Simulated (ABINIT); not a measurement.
**MnAu: density, localisation and related maps**

```
Au Mn
1.0
     3.18872    0.00000    0.00000
     0.00000    3.18872    0.00000
     0.00000    0.00000    3.30986
Au Mn
1 1
Cartesian
  0.0000 0.0000 0.0000
  1.5944 1.5944 1.6549
```

Space group P4/mmm; a structure from a database of computed crystals, not necessarily the ambient phase; spin-polarised.

These are results of ABINIT Kohn-Sham DFT of a periodic cell, PBE, JTH PAW PBE v2.0 in ABINIT 10.8.3, not measurements.

The density is the valence pseudo-density of a PAW calculation; it isn't the true density close to the nuclei.

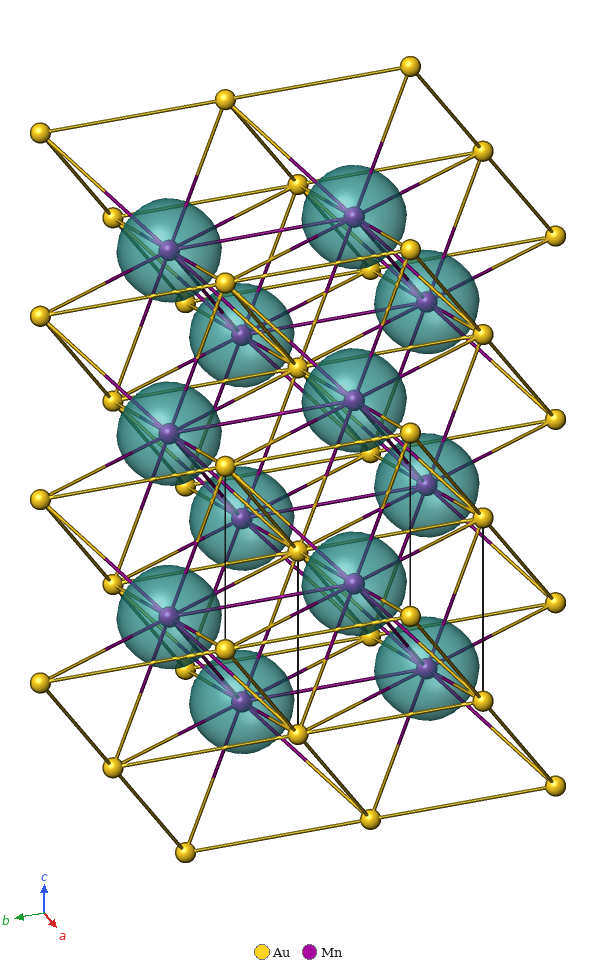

Figure 1. Isosurface of the magnetisation density (up minus down) at +0.4 e/Å³ (teal), seen at an oblique angle. Sticks mark near contacts.

**Which atoms carry the moments, and with what signs?**

The spin density sits on Mn: +3.8 μB in one cell of 2 atoms, with smaller moments on Au (up to +0.07 μB): parallel moments, as they must be, since the calculation's own cell holds one magnetic site. The cell of the calculation (2 atoms) carries 4.1 μB of net spin moment.

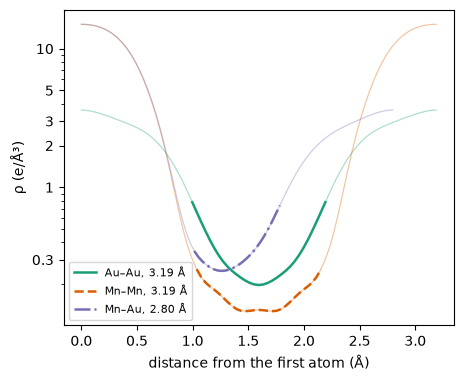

Figure 2. Valence electron density along straight lines between neighbouring atoms. Thin, pale parts lie inside the atomic spheres.

**What can be read from the curves?**

Au–Au (3.19 Å): ρ is about 0.2 e/Å³ halfway.
Mn–Mn (3.19 Å): ρ at the midpoint is about 0.13 e/Å³.
Mn–Au (2.80 Å): the density is about 0.27 e/Å³ at the midpoint.

The PBE single point behind this (2 atoms in its input) took 3.6 min of wall time on one thread of Arm Neoverse V1. Launch command: `abinit run.abi > log 2>&1`. The host was shared with other jobs.
